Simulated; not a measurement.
# Run report: LuNi₂B₂C, geometry relaxation (part 1 of 2)

System: LuNi₂B₂C (I4/mmm, 6 atoms in the cell).
Method: DFT LDA, scalar-relativistic, plane waves, PAW, no spin polarisation.

The structure derives from a Materials Project entry. Figures and captions count atoms from 1; the log counts them from 0 in places.

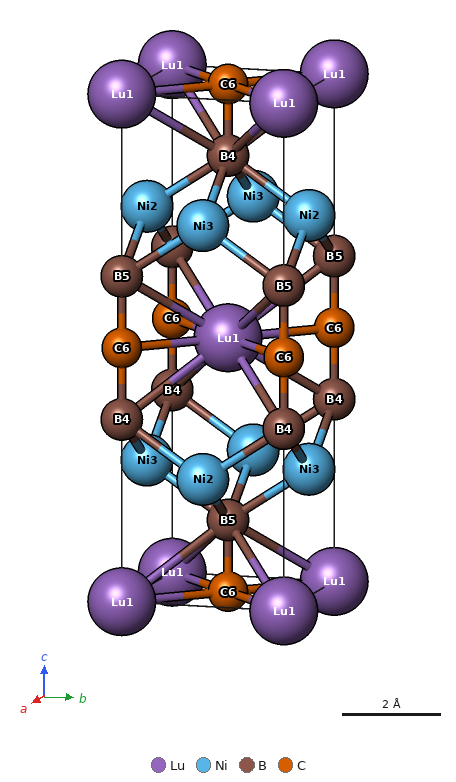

*The structure as given in the input (ball-and-stick view of the cell 2 times as large as that of the calculation, set on its symmetry axes, seen slightly off an axis; atoms are numbered from 1 in the order of the input).*

## Input
```yaml
crystal:
  lattice:
    - [-1.733008, 1.733008, 5.27319]
    - [1.733008, -1.733008, 5.27319]
    - [1.733008, 1.733008, -5.27319]
  atoms:
    - { symbol: Lu, position: [0.0, 0.0, 0.0] }
    - { symbol: Ni, position: [0.75, 0.25, 0.5] }
    - { symbol: Ni, position: [0.25, 0.75, 0.5] }
    - { symbol: B, position: [0.359018, 0.359018, 0.0] }
    - { symbol: B, position: [0.640982, 0.640982, 0.0] }
    - { symbol: C, position: [0.5, 0.5, 0.0] }
basis:
  ecutwfc: 420
kpoints:
  mp_grid: { grid: [8, 8, 8] }
hamiltonian:
  xc: lda
scf:
  occupations: { method: gaussian, width: 0.1 }
output:
  forces: true
  stress: true
  eigenvalues: true
relax:
  adjacent_minimum: "off"
  f_tol: 0.05
  max_steps: 80
  cell: { stress_tol: 0.5 }
```

Machine: 2 threads of Intel Xeon @ 2.50GHz (Skylake/Cascade Lake), 189 GiB of memory available, shared host.

Launch command:
```bash
dft run input.yaml --threads 2 --pin off --max-ram 5120MiB --backend cpu --events-out ev --progress --plain --runs-dir out
```

## Log
```
basis.fft_grid_basis auto: the FFT boxes are laid along the combinations [[1, 0, 1], [0, 1, 1], [0, 0, 1]] of the cell's own vectors, 3.466, 3.466 and 5.815 Å long. The dense box has 24×24×40 points. Along the cell's own vectors, as sized, it would have 40×40×40, 2.78 times as many. Of the 16 symmetry operations that the crystal satisfies within crystal.symmetry.tolerance (time reversal apart; of a slab, those that keep its plane) the dense box along the cell's own vectors carries 16, and the one as laid loses 12 of those. basis.fft_grid_basis: typed keeps the cell's own vectors: state it where this run's energies or levels are differenced outside the engine with another run's, or held beside a run that keeps those vectors.
Engine: dft, x86_64-unknown-linux-gnu
Pseudopotentials: kind: paw
Pseudopotential: Lu, paw, valence charge 25, recommended cutoff 420 eV (normal), Lu.paw
Pseudopotential: Ni, paw, valence charge 18, recommended cutoff 420 eV (normal), Ni.paw
Pseudopotential: B, paw, valence charge 3, recommended cutoff 420 eV (normal), B.paw
Pseudopotential: C, paw, valence charge 4, recommended cutoff 420 eV (normal), C.paw
Functional definition: SPW92
  exchange = slater_x
  correlation = pw_c
Crystal: 6 atoms, lattice volume = 63.348 Å³
Basis set: ecut = 420 eV, 1217 PW (Γ), FFT grids on a1+a3, a2+a3, a3
Bands: 43, of which v1, the nominal top of the filled ones, is band 36 counted from 1 (35 counted from 0)
Symmetry: 16 space group operations
Space group: I4/mmm (ITA 139), of the structure as read, at distance tolerance 4.0e-5 Å
k-points: 59 of 512
Non-local potential: Lu, projectors of the file, l = 0: 3, l = 1: 2, l = 2: 2, l = 3: 3
Non-local potential: Ni, projectors of the file, l = 0: 3, l = 1: 2, l = 2: 3, l = 3: 1
Non-local potential: B, projectors of the file, l = 0: 2, l = 1: 2, l = 2: 1
Non-local potential: C, projectors of the file, l = 0: 2, l = 1: 2, l = 2: 1
PAW form: soft (Blöchl's): semilocal exchange-correlation on the pseudo side does not see the compensation charge
PAW frozen core: Lu, regenerated for the run's functional, and the local potential with it (the file was generated under x = pbe(κ = 0.804, μ = 0.2195149727645171), c = pbe(β = 0.06672455060314922))
PAW frozen core: Ni, regenerated for the run's functional, and the local potential with it (the file was generated under x = pbe(κ = 0.804, μ = 0.2195149727645171), c = pbe(β = 0.06672455060314922))
PAW frozen core: B, regenerated for the run's functional, and the local potential with it (the file was generated under x = pbe(κ = 0.804, μ = 0.2195149727645171), c = pbe(β = 0.06672455060314922))
PAW frozen core: C, regenerated for the run's functional, and the local potential with it (the file was generated under x = pbe(κ = 0.804, μ = 0.2195149727645171), c = pbe(β = 0.06672455060314922))
PAW one-centre angular grid: Lu, 590 points (default); XC on 64 Gauss nodes
PAW one-centre angular grid: Ni, 590 points (default); XC on 64 Gauss nodes
PAW one-centre angular grid: B, 110 points (default); XC on 64 Gauss nodes
PAW one-centre angular grid: C, 110 points (default); XC on 64 Gauss nodes
Initial density: superposition of atomic densities (neutral atoms: chi_scale 0, normalization atom), corrected by the library's trained network
Initial wavefunctions: pseudopotential atomic-orbital guess
Functional: x = slater, c = lda
SCF iter   1: F=—  HF=-26585.554354 eV  |F-HF|=—  |Δ(HF+E_count)|=         —  Δρ=1.24e-2  dr2=5.22e-2  ethr=1.77e-3  ⟨swp⟩=5.9  Hψ=11244  notcnv=0  defer=3
preconditioner: auto → Kerker (q_TF=auto, 2.781 Å⁻¹)  [metal: Δε(μ)=0.036 eV  Ē_g=10.511 eV  σ=0.100 eV  W_gap=0.20  n_scr=24 (ndim 8)  ℏωp=34.0 eV  f_vac=0.000  D(μ)=2.64/eV (n_scr^D=24)]
SCF iter   2: F=—  HF=-26585.542458 eV  |F-HF|=—  |Δ(HF+E_count)|=   1.19e-2  Δρ=3.99e-3  dr2=7.95e-3  ethr=7.35e-5  ⟨swp⟩=2.3  Hψ=5403  notcnv=0  defer=48
SCF iter   3: F=—  HF=-26585.541217 eV  |F-HF|=—  |Δ(HF+E_count)|=   1.24e-3  Δρ=1.81e-3  dr2=2.89e-3  ethr=1.12e-5  ⟨swp⟩=2.6  Hψ=4580  notcnv=0  defer=48
SCF iter   4: F=—  HF=-26585.540618 eV  |F-HF|=—  |Δ(HF+E_count)|=   5.99e-4  Δρ=1.12e-3  dr2=8.15e-4  ethr=4.07e-6  ⟨swp⟩=2.9  Hψ=4174  notcnv=0  defer=48
SCF iter   5: F=—  HF=-26585.540162 eV  |F-HF|=—  |Δ(HF+E_count)|=   4.56e-4  Δρ=3.74e-4  dr2=1.57e-4  ethr=1.15e-6  ⟨swp⟩=2.3  Hψ=4456  notcnv=0  defer=48
SCF iter   6: F=—  HF=-26585.540151 eV  |F-HF|=—  |Δ(HF+E_count)|=   1.13e-5  Δρ=3.83e-4  dr2=4.42e-5  ethr=2.21e-7  ⟨swp⟩=2.1  Hψ=4151  notcnv=0  defer=50
SCF iter   7: F=—  HF=-26585.540135 eV  |F-HF|=—  |Δ(HF+E_count)|=   1.56e-5  Δρ=6.22e-5  dr2=2.25e-6  ethr=6.23e-8  ⟨swp⟩=2.1  Hψ=3980  notcnv=0  defer=66
SCF iter   8: F=—  HF=-26585.540134 eV  |F-HF|=—  |Δ(HF+E_count)|=   7.77e-7  Δρ=4.22e-5  dr2=6.97e-7  ethr=3.17e-9  ⟨swp⟩=2.0  Hψ=4469  notcnv=0  defer=66
SCF iter   9: F=-26585.540134 eV  HF=-26585.540134 eV  |F-HF|=4.50e-8  |Δ(HF+E_count)|=   3.11e-7  Δρ=6.05e-6  dr2=4.02e-8  ethr=1.41e-10  ⟨swp⟩=11.3  Hψ=17254  notcnv=0
SCF 1 converged in 9 iterations: F = -26585.540134 eV  dr2 = 4.02e-8
  greatest PAW one-centre occupation: 1.001 electrons in one spin orbital (limit 2), on the Ni atom at site 2 (counted from 0), in its partial waves of l = 1
relax step   1: F+E_penalty+E_count = -26585.54013397 eV  Δ(F+E_penalty+E_count) = +0.000e0 eV  max|allowed force component| = 3.123e-1 eV/Å  Δτ_max = 0.0000 Å  P = -11.233 GPa  Ω = 63.348 Å³  (9 SCF iters, dr2 threshold 1.00e-7 eV, accepted)
Crystal: 6 atoms, lattice volume = 60.886 Å³
Basis set: ecut = 420 eV, 1193 PW (Γ), FFT grids on a1+a3, a2+a3, a3
Initial density: handed on by an earlier stage of this run
Initial wavefunctions: those handed on with the density
iter 1 solved again at ethr=3.78e-4 eV; its pass at ethr=3.10e-3 eV (dr2=2.69e-1 eV) is discarded
SCF iter   1: F=—  HF=-26585.694582 eV  |F-HF|=—  |Δ(HF+E_count)|=         —  Δρ=2.12e-2  dr2=2.74e-1  ethr=3.78e-4  ⟨swp⟩=2.1  Hψ=14734  notcnv=0
preconditioner: auto → Kerker (q_TF=auto, 2.799 Å⁻¹)  [metal: Δε(μ)=0.035 eV  Ē_g=10.648 eV  σ=0.100 eV  W_gap=0.20  n_scr=24 (ndim 8)  ℏωp=34.6 eV  f_vac=0.000  D(μ)=2.73/eV (n_scr^D=24)]
SCF iter   2: F=—  HF=-26585.671030 eV  |F-HF|=—  |Δ(HF+E_count)|=   2.36e-2  Δρ=9.22e-3  dr2=7.12e-2  ethr=3.78e-4  ⟨swp⟩=2.0  Hψ=2950  notcnv=0
SCF iter   3: F=—  HF=-26585.665597 eV  |F-HF|=—  |Δ(HF+E_count)|=   5.43e-3  Δρ=2.54e-3  dr2=3.39e-3  ethr=1.00e-4  ⟨swp⟩=2.0  Hψ=3758  notcnv=0
SCF iter   4: F=—  HF=-26585.665510 eV  |F-HF|=—  |Δ(HF+E_count)|=   8.71e-5  Δρ=2.00e-3  dr2=3.86e-3  ethr=4.78e-6  ⟨swp⟩=3.1  Hψ=5404  notcnv=0
SCF iter   5: F=—  HF=-26585.664341 eV  |F-HF|=—  |Δ(HF+E_count)|=   1.17e-3  Δρ=1.22e-3  dr2=1.16e-3  ethr=4.78e-6  ⟨swp⟩=3.0  Hψ=4520  notcnv=0  defer=1
SCF iter   6: F=—  HF=-26585.664213 eV  |F-HF|=—  |Δ(HF+E_count)|=   1.29e-4  Δρ=1.21e-3  dr2=5.45e-4  ethr=1.63e-6  ⟨swp⟩=2.3  Hψ=4782  notcnv=0  defer=1
SCF iter   7: F=—  HF=-26585.664096 eV  |F-HF|=—  |Δ(HF+E_count)|=   1.16e-4  Δρ=1.69e-4  dr2=1.92e-5  ethr=7.68e-7  ⟨swp⟩=2.4  Hψ=4286  notcnv=0  defer=1
SCF iter   8: F=—  HF=-26585.664086 eV  |F-HF|=—  |Δ(HF+E_count)|=   1.05e-5  Δρ=7.99e-5  dr2=2.77e-6  ethr=2.70e-8  ⟨swp⟩=2.3  Hψ=4835  notcnv=0  defer=1
SCF iter   9: F=-26585.664085 eV  HF=-26585.664085 eV  |F-HF|=5.59e-8  |Δ(HF+E_count)|=   6.73e-7  Δρ=9.72e-6  dr2=6.21e-8  ethr=8.45e-10  ⟨swp⟩=11.4  Hψ=16284  notcnv=0
SCF 2 converged in 9 iterations: F = -26585.664085 eV  dr2 = 6.21e-8
relax step   2: F+E_penalty+E_count = -26585.66408508 eV  Δ(F+E_penalty+E_count) = -1.240e-1 eV  max|allowed force component| = 3.529e-1 eV/Å  Δτ_max = 0.0008 Å  P = -3.687 GPa  Ω = 60.886 Å³  energy of the carried Pulay correction = +3.669e-3 eV  (9 SCF iters, dr2 threshold 6.00e-7 eV, accepted)
Crystal: 6 atoms, lattice volume = 59.686 Å³
Basis set: ecut = 420 eV, 1185 PW (Γ), FFT grids on a1+a3, a2+a3, a3
iter 1 solved again at ethr=6.99e-5 eV; its pass at ethr=3.10e-3 eV (dr2=4.96e-2 eV) is discarded
SCF iter   1: F=—  HF=-26585.688685 eV  |F-HF|=—  |Δ(HF+E_count)|=         —  Δρ=9.50e-3  dr2=4.77e-2  ethr=6.99e-5  ⟨swp⟩=2.0  Hψ=14353  notcnv=0
preconditioner: auto → Kerker (q_TF=auto, 2.808 Å⁻¹)  [metal: Δε(μ)=0.016 eV  Ē_g=10.758 eV  σ=0.100 eV  W_gap=0.09  n_scr=24 (ndim 8)  ℏωp=35.0 eV  f_vac=0.000  D(μ)=2.64/eV (n_scr^D=24)]
SCF iter   2: F=—  HF=-26585.684243 eV  |F-HF|=—  |Δ(HF+E_count)|=   4.44e-3  Δρ=3.76e-3  dr2=1.02e-2  ethr=6.71e-5  ⟨swp⟩=1.2  Hψ=2690  notcnv=0
SCF iter   3: F=—  HF=-26585.683655 eV  |F-HF|=—  |Δ(HF+E_count)|=   5.89e-4  Δρ=1.18e-3  dr2=6.52e-4  ethr=1.44e-5  ⟨swp⟩=2.0  Hψ=3759  notcnv=0
SCF iter   4: F=—  HF=-26585.683408 eV  |F-HF|=—  |Δ(HF+E_count)|=   2.47e-4  Δρ=6.08e-4  dr2=4.92e-4  ethr=9.19e-7  ⟨swp⟩=3.0  Hψ=4927  notcnv=0
SCF iter   5: F=—  HF=-26585.683284 eV  |F-HF|=—  |Δ(HF+E_count)|=   1.23e-4  Δρ=4.35e-4  dr2=2.44e-4  ethr=6.93e-7  ⟨swp⟩=2.7  Hψ=4716  notcnv=0
SCF iter   6: F=—  HF=-26585.683256 eV  |F-HF|=—  |Δ(HF+E_count)|=   2.90e-5  Δρ=2.81e-4  dr2=3.62e-5  ethr=3.43e-7  ⟨swp⟩=2.4  Hψ=3906  notcnv=0
SCF iter   7: F=—  HF=-26585.683244 eV  |F-HF|=—  |Δ(HF+E_count)|=   1.19e-5  Δρ=8.89e-5  dr2=7.21e-6  ethr=5.10e-8  ⟨swp⟩=2.1  Hψ=4428  notcnv=0
SCF iter   8: F=-26585.683242 eV  HF=-26585.683243 eV  |F-HF|=3.98e-7  |Δ(HF+E_count)|=   1.06e-6  Δρ=1.68e-5  dr2=4.37e-7  ethr=8.45e-10  ⟨swp⟩=7.5  Hψ=17156  notcnv=0
SCF 3 converged in 8 iterations: F = -26585.683242 eV  dr2 = 4.37e-7
relax step   3: F+E_penalty+E_count = -26585.68324221 eV  Δ(F+E_penalty+E_count) = -1.916e-2 eV  max|allowed force component| = 1.674e-1 eV/Å  Δτ_max = 0.0095 Å  P = +0.440 GPa  Ω = 59.686 Å³  energy of the carried Pulay correction = +5.510e-3 eV  (8 SCF iters, dr2 threshold 6.00e-7 eV, accepted)
Crystal: 6 atoms, lattice volume = 59.768 Å³
iter 1 solved again at ethr=8.78e-6 eV; its pass at ethr=3.10e-3 eV (dr2=6.23e-3 eV) is discarded
SCF iter   1: F=—  HF=-26585.685644 eV  |F-HF|=—  |Δ(HF+E_count)|=         —  Δρ=2.78e-3  dr2=6.07e-3  ethr=8.78e-6  ⟨swp⟩=2.1  Hψ=12095  notcnv=0
preconditioner: auto → Kerker (q_TF=auto, 2.808 Å⁻¹)  [metal: Δε(μ)=0.011 eV  Ē_g=10.774 eV  σ=0.100 eV  W_gap=0.06  n_scr=24 (ndim 8)  ℏωp=35.0 eV  f_vac=0.000  D(μ)=2.66/eV (n_scr^D=24)]
SCF iter   2: F=—  HF=-26585.684999 eV  |F-HF|=—  |Δ(HF+E_count)|=   6.44e-4  Δρ=1.41e-3  dr2=2.06e-3  ethr=8.55e-6  ⟨swp⟩=1.1  Hψ=2544  notcnv=0
SCF iter   3: F=—  HF=-26585.684733 eV  |F-HF|=—  |Δ(HF+E_count)|=   2.67e-4  Δρ=3.34e-4  dr2=9.66e-5  ethr=2.91e-6  ⟨swp⟩=2.0  Hψ=4016  notcnv=0
SCF iter   4: F=—  HF=-26585.684709 eV  |F-HF|=—  |Δ(HF+E_count)|=   2.33e-5  Δρ=2.40e-4  dr2=6.12e-5  ethr=1.36e-7  ⟨swp⟩=3.0  Hψ=4610  notcnv=0
SCF iter   5: F=—  HF=-26585.684690 eV  |F-HF|=—  |Δ(HF+E_count)|=   1.93e-5  Δρ=9.23e-5  dr2=1.86e-5  ethr=8.62e-8  ⟨swp⟩=2.0  Hψ=3979  notcnv=0
SCF iter   6: F=—  HF=-26585.684686 eV  |F-HF|=—  |Δ(HF+E_count)|=   4.23e-6  Δρ=4.84e-5  dr2=5.26e-6  ethr=2.63e-8  ⟨swp⟩=2.4  Hψ=4072  notcnv=0
SCF iter   7: F=-26585.684685 eV  HF=-26585.684685 eV  |F-HF|=3.78e-7  |Δ(HF+E_count)|=   7.53e-7  Δρ=1.32e-5  dr2=2.83e-7  ethr=8.45e-10  ⟨swp⟩=6.8  Hψ=16012  notcnv=0
SCF 4 converged in 7 iterations: F = -26585.684685 eV  dr2 = 2.83e-7
relax step   4: F+E_penalty+E_count = -26585.68468470 eV  Δ(F+E_penalty+E_count) = -1.442e-3 eV  max|allowed force component| = 2.103e-2 eV/Å  Δτ_max = 0.0089 Å  P = -0.022 GPa  Ω = 59.768 Å³  energy of the carried Pulay correction = +5.384e-3 eV  (7 SCF iters, dr2 threshold 6.00e-7 eV, accepted)
Initial wavefunctions: pseudopotential atomic-orbital guess (no wavefunctions were taken with the density)
iter 1 solved again at ethr=3.78e-8 eV; its pass at ethr=3.10e-3 eV (dr2=2.69e-5 eV) is discarded
SCF iter   1: F=—  HF=-26585.680177 eV  |F-HF|=—  |Δ(HF+E_count)|=         —  Δρ=1.87e-4  dr2=4.44e-6  ethr=3.78e-8  ⟨swp⟩=5.4  Hψ=22371  notcnv=0
preconditioner: auto → Kerker (q_TF=auto, 2.808 Å⁻¹)  [metal: Δε(μ)=0.010 eV  Ē_g=10.767 eV  σ=0.100 eV  W_gap=0.06  n_scr=24 (ndim 8)  ℏωp=35.0 eV  f_vac=0.000  D(μ)=2.65/eV (n_scr^D=24)]
SCF iter   2: F=—  HF=-26585.680179 eV  |F-HF|=—  |Δ(HF+E_count)|=   2.14e-6  Δρ=1.16e-4  dr2=2.76e-6  ethr=6.26e-9  ⟨swp⟩=2.2  Hψ=4029  notcnv=0
SCF iter   3: F=—  HF=-26585.680180 eV  |F-HF|=—  |Δ(HF+E_count)|=   1.19e-6  Δρ=3.82e-5  dr2=5.15e-7  ethr=3.88e-9  ⟨swp⟩=3.0  Hψ=4426  notcnv=0
SCF iter   4: F=—  HF=-26585.680179 eV  |F-HF|=—  |Δ(HF+E_count)|=   9.74e-7  Δρ=8.92e-6  dr2=9.53e-8  ethr=7.26e-10  ⟨swp⟩=3.0  Hψ=4994  notcnv=0
SCF iter   5: F=—  HF=-26585.680179 eV  |F-HF|=—  |Δ(HF+E_count)|=   8.06e-9  Δρ=4.11e-6  dr2=2.41e-8  ethr=1.34e-10  ⟨swp⟩=2.1  Hψ=4461  notcnv=0
SCF iter   6: F=-26585.680179 eV  HF=-26585.680179 eV  |F-HF|=2.39e-9  |Δ(HF+E_count)|=   1.90e-9  Δρ=1.55e-6  dr2=3.17e-9  ethr=8.45e-12  ⟨swp⟩=6.1  Hψ=15023  notcnv=0
SCF 5 converged in 6 iterations: F = -26585.680179 eV  dr2 = 3.17e-9
relax step   5: F+E_penalty+E_count = -26585.68017906 eV  Δ(F+E_penalty+E_count) = +4.506e-3 eV  max|allowed force component| = 2.234e-2 eV/Å  Δτ_max = 0.0000 Å  P = -0.100 GPa  Ω = 59.768 Å³  stress off target by 3.05e-1 GPa  SCF on the basis re-selected at this cell (its energy is not comparable with the rows above)  (6 SCF iters)
```

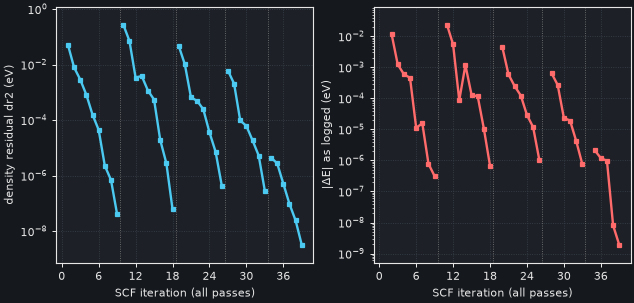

*Convergence of the self-consistent field: density residual dr2 and size of the energy change against the SCF iteration. The dotted lines part the SCF passes of the relaxation: geometry steps, rejected trials and re-solves on a re-selected basis.*

The 5 passes take 6 to 9 iterations each, 39 in all.
